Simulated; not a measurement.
**Single-point calculation of ZnNi**

- system: ZnNi (Pm-3m, 4 atoms in the cell)
- method: DFT, PBE, PAW with the program's default frozen-core files, scalar-relativistic, no spin polarisation

The structure derives from an entry of the Crystallography Open Database. It belongs to a series of runs on one base structure; here: no spin polarisation, PAW files. Figures and captions count atoms from 1; the log counts them from 0 in places.

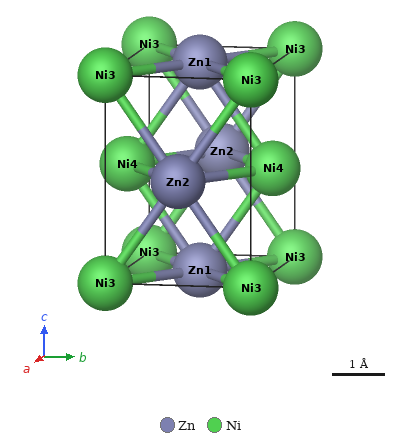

Fig. 1: The structure as given in the input (ball-and-stick view of the cell of the calculation, seen slightly off an axis; atoms are numbered from 1 in the order of the input). Near neighbours in the crystal (not all of them lie inside the picture): Zn has 8 Ni at 2.52 Å; Ni has 8 Zn at 2.52 Å.

## Results in brief

| quantity | value |
| --- | --- |
| outcome | converged |
| space group (tolerance 0.01 Å) | Pm-3m (221) |
| electrons treated | 60 |
| free energy | −18318.4595 eV |
| Fermi energy | 14.706 eV |
| pressure | −2.55 GPa |
| largest force (length of the vector) | under 0.001 eV/Å |
| hardware | 2 threads of Intel Xeon (Granite Rapids), 12 GiB of memory available, shared host |
| wall time | 1.9 s (CPU time 3.5 s) |
| peak memory | 0.46 GiB |

## Remarks

The run has no spin polarisation, so a magnetic state may lie lower.

## Input file
```yaml
crystal:
  lattice:
    - [0.0, 2.9083, 2.9083]
    - [2.9083, 0.0, 0.0]
    - [0.0, 2.9083, -2.9083]
  atoms:
    - { symbol: Zn, position: [0.5, 0.5, 0.0] }
    - { symbol: Zn, position: [0.0, 0.5, 0.5] }
    - { symbol: Ni, position: [0.0, 0.0, 0.0] }
    - { symbol: Ni, position: [0.5, 0.0, 0.5] }
kpoints:
  mp_grid: { grid: [7, 10, 7] }
scf:
  occupations: { method: fermi_dirac, width: 0.05 }
  lower_state_search: "off"
hamiltonian:
  xc: pbe
  pseudopotentials: { kind: paw }
output:
  forces: true
  stress: true
  eigenvalues: true
  write_density: true
  write_potential: true
  elf: true
  volumetric_format: npy
```

Launched with:
```bash
dft run input.yaml --threads 2 --pin off --max-ram 6144MiB --backend cpu --events-out ev --progress --plain --runs-dir out
```

## Output
```
Engine: dft, x86_64-unknown-linux-gnu
Pseudopotentials: kind: paw
Pseudopotential: Zn, paw, valence charge 12, recommended cutoff 420 eV (normal), Zn.paw
Pseudopotential: Ni, paw, valence charge 18, recommended cutoff 420 eV (normal), Ni.paw
Functional definition: PBE
  parameter kappa = 0.804
  parameter beta = 0.06672455060314922
  exchange = pbe_x(kappa = kappa, mu = beta*pi^2/3)
  correlation = pbe_c(beta = beta)
Crystal: 4 atoms, lattice volume = 49.198 Å³
Basis set: ecut = 420 eV, 961 PW (Γ), exchange–correlation on 60×40×60 points (8 copies of the dense FFT grid, shifted against one another)
Bands: 36, of which v1, the nominal top of the filled ones, is band 30 counted from 1 (29 counted from 0)
Symmetry: 32 space group operations
Space group: Pm-3m (ITA 221), of the structure as read, at distance tolerance 3.7e-5 Å
k-points: 60 of 490
Non-local potential: Zn, projectors of the file, l = 0: 2, l = 1: 2, l = 2: 3, l = 3: 1
Non-local potential: Ni, projectors of the file, l = 0: 3, l = 1: 2, l = 2: 3, l = 3: 1
PAW form: soft (Blöchl's): semilocal exchange-correlation on the pseudo side does not see the compensation charge
PAW one-centre angular grid: Zn, 590 points (default); XC on 64 Gauss nodes
PAW one-centre angular grid: Ni, 590 points (default); XC on 64 Gauss nodes
Initial density: superposition of atomic densities (neutral atoms: chi_scale 0, normalization atom), corrected by the library's trained network
Initial wavefunctions: pseudopotential atomic-orbital guess
Functional: x = pbe(κ = 0.804, μ = 0.2195149727645171), c = pbe(β = 0.06672455060314922)
SCF iter   1: F=—  HF=-18318.458943 eV  |F-HF|=—  |Δ(HF+E_count)|=         —  Δρ=3.93e-3  dr2=5.07e-3  ethr=1.77e-3  ⟨swp⟩=5.7  Hψ=7986  notcnv=0
preconditioner: auto → Kerker (q_TF=auto, 2.820 Å⁻¹)  [metal: Δε(μ)=0.009 eV  Ē_g=9.394 eV  σ=0.050 eV  W_gap=0.04  n_scr=18 (ndim 8)  ℏωp=35.1 eV  f_vac=0.000  D(μ)=2.43/eV (n_scr^D=18)]
SCF iter   2: F=—  HF=-18318.459614 eV  |F-HF|=—  |Δ(HF+E_count)|=   6.71e-4  Δρ=1.87e-3  dr2=1.43e-3  ethr=8.45e-6  ⟨swp⟩=2.0  Hψ=4099  notcnv=0  defer=9
SCF iter   3: F=—  HF=-18318.459485 eV  |F-HF|=—  |Δ(HF+E_count)|=   1.28e-4  Δρ=3.14e-4  dr2=4.09e-5  ethr=2.38e-6  ⟨swp⟩=1.4  Hψ=2364  notcnv=0  defer=13
SCF iter   4: F=—  HF=-18318.459499 eV  |F-HF|=—  |Δ(HF+E_count)|=   1.38e-5  Δρ=1.84e-4  dr2=6.82e-6  ethr=6.82e-8  ⟨swp⟩=2.0  Hψ=3473  notcnv=0  defer=11
SCF iter   5: F=—  HF=-18318.459497 eV  |F-HF|=—  |Δ(HF+E_count)|=   2.48e-6  Δρ=5.18e-5  dr2=1.83e-6  ethr=1.14e-8  ⟨swp⟩=2.2  Hψ=3537  notcnv=0  defer=13
SCF iter   6: F=—  HF=-18318.459496 eV  |F-HF|=—  |Δ(HF+E_count)|=   4.09e-7  Δρ=2.49e-5  dr2=1.67e-7  ethr=3.05e-9  ⟨swp⟩=2.2  Hψ=3083  notcnv=0  defer=13
SCF iter   7: F=-18318.459496 eV  HF=-18318.459496 eV  |F-HF|=6.44e-8  |Δ(HF+E_count)|=   2.76e-8  Δρ=1.36e-5  dr2=8.27e-8  ethr=1.67e-10  ⟨swp⟩=11.0  Hψ=16106  notcnv=0
SCF 1 converged in 7 iterations: F = -18318.459496 eV  dr2 = 8.27e-8
  greatest PAW one-centre occupation: 1.001 electrons in one spin orbital (limit 2), on the Ni atom at site 3 (counted from 0), in its partial waves of l = 1
```

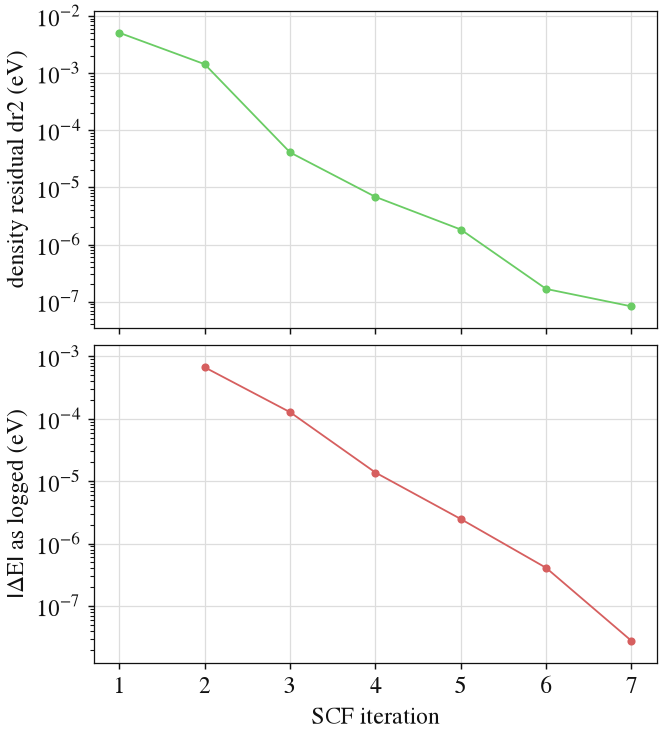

Fig. 2: Convergence of the self-consistent field: density residual dr2 and size of the energy change against the SCF iteration. The residual falls at every step.

```
SCF converged after 7 iterations
Free energy (F): -18318.459496 eV
Harris-Foulkes:  -18318.459496 eV  (|F-HF|=6.44e-8)
Internal energy: -18318.440103 eV  (E = F + TS)
E sigma→0 (E₀):  -18318.449800 eV
Entropy (-TS):   -0.019393 eV (-4.848 meV/atom)
Fermi energy:    14.706133 eV
--- Per-component energies (eV) ---
  E_band       = -486.009713
  E_kinetic    = 831.585578
  E_local      = -10353.047876  (includes V_loc(G=0)·N_el)
  E_nonlocal   = 2501.798736
  E_hartree    = 4354.499079
  E_xc         = -445.339348
  E_vxc        = -324.391262  (∫ρ·V_xc dr)
  E_paw        = -6918.143468  (= ΣΔE_a)
  E_vpaw       = -1850.980739  (= ΣTr[D̂ρ^β])
  E_aug_tail   = 0.000163  (compensation charges beyond the density's cutoff)
  E_ewald      = -8289.792966
  E_smearing   = -0.019393  (= −TS)
  E_closure    = -0.000000  (closes the sum)
  Σ components = -18318.459496   (vs F -18318.459496, Δ=0.00e0)
--- Forces (eV/Å), atoms counted from 1 ---
  atom   1  Zn     0.00000000     0.00000000    -0.00000000
  atom   2  Zn     0.00000000    -0.00000000    -0.00000000
  atom   3  Ni     0.00000000     0.00000000    -0.00000000
  atom   4  Ni     0.00000000    -0.00000000     0.00000000
  max |Σ_I F_I| component: 5.13e-30 eV/Å
--- Stress (GPa, compression-positive) ---
       -2.608620       0.000000      -0.000000
       -0.000000      -2.516787      -0.000000
        0.000000       0.000000      -2.516787
  P = ⅓ Tr σ = -2.5474 GPa (-25.474 kbar)
--- Band table (eV; the first three rows and the last of 60) ---
  k-point 0: bands = ["-88.1638", "-88.1613", "-48.5881", "-48.5881", "-48.5700", "-48.5700", "-48.5685", "-48.5654", "4.7436", "7.0275", "7.2121", "7.2123", "7.3412", "7.6890", "7.6890", "7.9645", "7.9645", "7.9647", "8.2681", "10.9914", "12.6004", "12.6016", "12.8210", "13.3591", "13.3591", "13.5692", "13.5692", "13.8090", "13.8100", "13.8100", "14.1154", "18.0146", "18.3463", "21.7810", "21.7810", "21.7810"]
  k-point 1: bands = ["-88.1636", "-88.1615", "-48.5873", "-48.5872", "-48.5710", "-48.5709", "-48.5683", "-48.5656", "4.9337", "7.0723", "7.2390", "7.2502", "7.3426", "7.7034", "7.7162", "7.9465", "7.9516", "7.9664", "8.1941", "10.6882", "12.3940", "12.5981", "12.6081", "13.1657", "13.2308", "13.5297", "13.5793", "13.7190", "13.7322", "13.7961", "14.5395", "18.1825", "19.4523", "21.0109", "21.1803", "22.0912"]
  k-point 2: bands = ["-88.1633", "-88.1618", "-48.5849", "-48.5847", "-48.5736", "-48.5734", "-48.5679", "-48.5660", "5.4882", "7.1575", "7.3099", "7.3479", "7.3621", "7.7432", "7.7862", "7.8969", "7.9150", "7.9627", "8.0044", "9.5550", "12.1689", "12.5901", "12.6342", "12.9345", "13.1077", "13.4433", "13.4670", "13.5625", "13.6085", "13.7584", "15.4295", "18.3439", "19.5196", "20.1052", "22.0738", "22.9583"]
  k-point 59: bands = ["-88.1614", "-88.1613", "-48.5880", "-48.5871", "-48.5866", "-48.5865", "-48.5680", "-48.5671", "7.0440", "7.0511", "7.3425", "7.3862", "7.6709", "7.6711", "7.6938", "7.7055", "8.2291", "8.2685", "10.8829", "11.0127", "12.5312", "12.8754", "12.9268", "12.9276", "13.2047", "13.3478", "13.5457", "13.5760", "14.1059", "14.1066", "14.1178", "14.2867", "18.0289", "18.3381", "18.3725", "18.7399"]
```

## File rho_z.tsv
```
# z_ang	rho[e/angstrom^3]
# format = dft-planar-average/11
# lattice	0.000000000	2.908300000	2.908300000
# lattice	2.908300000	0.000000000	0.000000000
# lattice	0.000000000	2.908300000	-2.908300000
# sites	4
# site	30	1.454150000	1.454150000	1.454150000
# site	30	1.454150000	1.454150000	-1.454150000
# site	28	0.000000000	0.000000000	0.000000000
# site	28	0.000000000	2.908300000	0.000000000
0.000000	3.396654e0
0.137099	2.917640e0
0.274197	1.918395e0
0.411296	1.078948e0
0.548394	6.067613e-1
0.685493	3.855407e-1
0.822591	2.883127e-1
0.959690	2.527843e-1
1.096789	2.527843e-1
1.233887	2.883127e-1
1.370986	3.855407e-1
1.508084	6.067613e-1
1.645183	1.078948e0
1.782281	1.918395e0
1.919380	2.917640e0
2.056479	3.396654e0
2.193577	2.917640e0
2.330676	1.918395e0
2.467774	1.078948e0
2.604873	6.067613e-1
2.741972	3.855407e-1
2.879070	2.883127e-1
3.016169	2.527843e-1
3.153267	2.527843e-1
3.290366	2.883127e-1
3.427464	3.855407e-1
3.564563	6.067613e-1
3.701662	1.078948e0
3.838760	1.918395e0
3.975859	2.917640e0
```

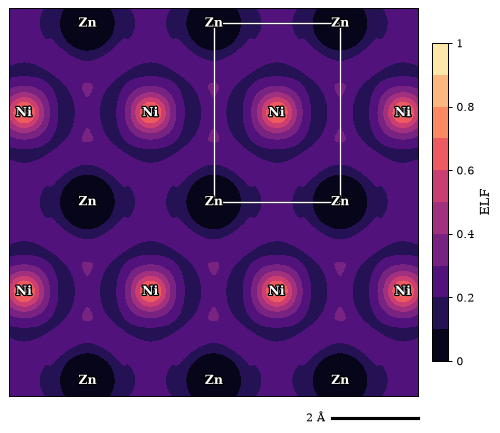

Fig. 3: ELF on the (100) plane of the calculation cell. Atoms in the plane: Zn and Ni. Zn–Ni (2.52 Å): the ELF is about 0.25 at the midpoint; no shared electron pair. The strong features right at Ni lie inside the PAW spheres (semicore, d or f shells) and say nothing about bonding. The fields are those of the smooth PAW valence density.

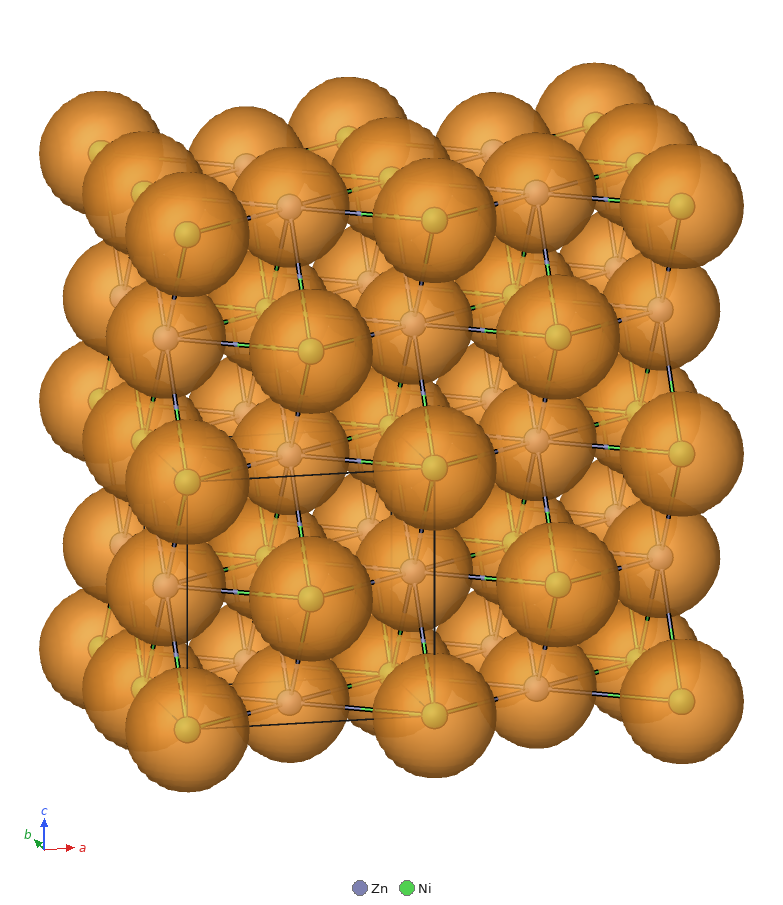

Fig. 4: Isosurface of the valence electron density at 0.4 e/Å³ (orange), seen slightly off an axis. Sticks mark near contacts. The outline is the calculation cell. At this value the density breaks into separate islands; it holds about 85 % of the electrons treated as valence (semicore included). It is pinched off along the Zn–Ni (2.52 Å) contacts. On the grid the lowest density along these lines, outside the cores, is 0.28 e/Å³ (Zn–Ni, 2.52 Å).
